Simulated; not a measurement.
# SnO2: the cost of one run

Method: DFT r2SCAN, scalar-relativistic, plane waves, PAW.

### 1 The structure to begin with

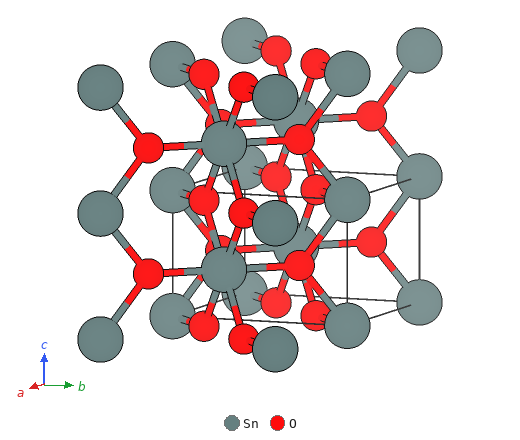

The starting structure, seen slightly off an axis (tin teal, oxygen red). 2×1×2 cells are drawn. Atoms on the faces are drawn again on the opposite ones.

Coordinates:

```
CELL_PARAMETERS angstrom
4.73735 0.00000 0.00000
0.00000 4.73735 0.00000
0.00000 0.00000 3.18640
ATOMIC_POSITIONS crystal
Sn 0.00000 0.00000 0.00000
Sn 0.50000 0.50000 0.50000
O 0.30562 0.30562 0.00000
O 0.19438 0.80562 0.50000
O 0.69438 0.69438 0.00000
O 0.80562 0.19438 0.50000
```

No relaxation comes first: the listed cell is the starting point.

### 2 The reference cell

Reference values: F = -14352.4185 eV; pressure 3.06 GPa; largest force 0.003 eV/Å; gap on the mesh 1.93 eV. It was computed beforehand with the settings of the runs below.

### 3 Next: random displacements

All atoms are moved at random with no net shift, in some cells together with a random strain.

### 4 Point rms move = 0.042 Å

input.yaml reads:

```yaml
crystal:
  lattice:
    - [4.6789513558, 0.020886001, -0.0024512372]
    - [0.020886001, 4.7468764977, 0.0190786243]
    - [-0.0016487324, 0.0128325178, 3.1631700837]
  atoms:
    - { symbol: Sn, position: [-0.0054429054, -0.0007259105, 0.0026025924] }
    - { symbol: Sn, position: [0.4897488214, 0.4907793632, 0.5062056089] }
    - { symbol: O, position: [0.3061532696, 0.3039597646, 0.0045425695] }
    - { symbol: O, position: [0.1973228375, 0.8059854988, 0.4941245959] }
    - { symbol: O, position: [0.7033448437, 0.7023825983, -0.0006815581] }
    - { symbol: O, position: [0.8088731332, 0.1976186856, 0.4932061914] }
basis:
  ecutwfc: 500
kpoints:
  mp_grid: { grid: [6, 6, 8] }
hamiltonian:
  xc: r2scan
scf:
  occupations: { method: gaussian, width: 0.05 }
output:
  forces: true
  stress: true
  eigenvalues: true
```

Command:

```sh
$ dft run input.yaml --threads 2 --pin off --max-ram 5120MiB --backend cpu --events-out ev --progress --plain --runs-dir out
```

What time and memory should one allow on 2 threads of Intel Xeon at 2.50GHz (Skylake/Cascade Lake), shared host?

About 65 s, with a peak of 0.66 GiB.
